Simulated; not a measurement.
# Atoms in ZrBr₃

ZrBr₃ in the hexagonal space group P6₃/mcm; a = 6.916 Å and c = 6.152 Å. The picture shows the structure after relaxing cell and atoms with PBEsol.

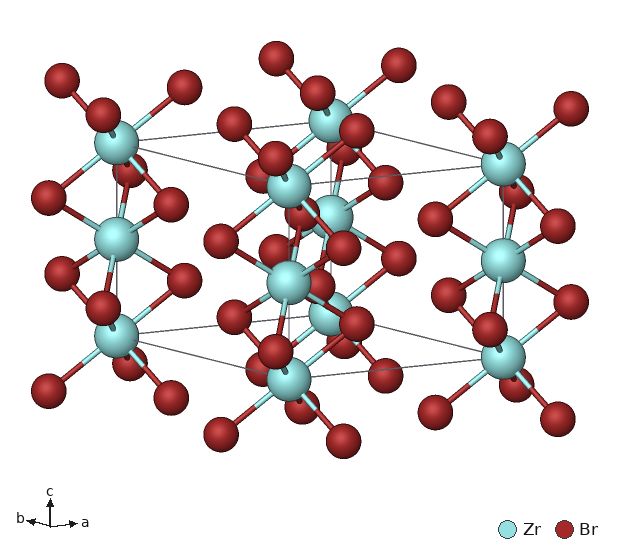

The frame is the conventional cell. Atoms beyond the cell are drawn where they complete the neighbours of those inside.

## Exercises

1. By how many Br atoms is Zr surrounded, and in which shape?
2. And seen from Br: to which atoms is it bound?
3. Which formula do these two numbers give?

## Answers

1. Six Br, at the corners of a regular octahedron, 2.68 Å away.
2. To two Zr.
3. Each Zr has 6 bonds to Br and each Br has 2 to Zr, so there are 6/2 = 3 Br for each Zr: ZrBr₃.

The run says nothing on whether this crystal structure is the stable one.

Measured cost: 85 s on 1 thread of Arm Neoverse V2, shared host (cell relaxation, PBEsol, ZrBr3, 8 atoms, k-mesh 7×7×6, cutoff 420 eV).
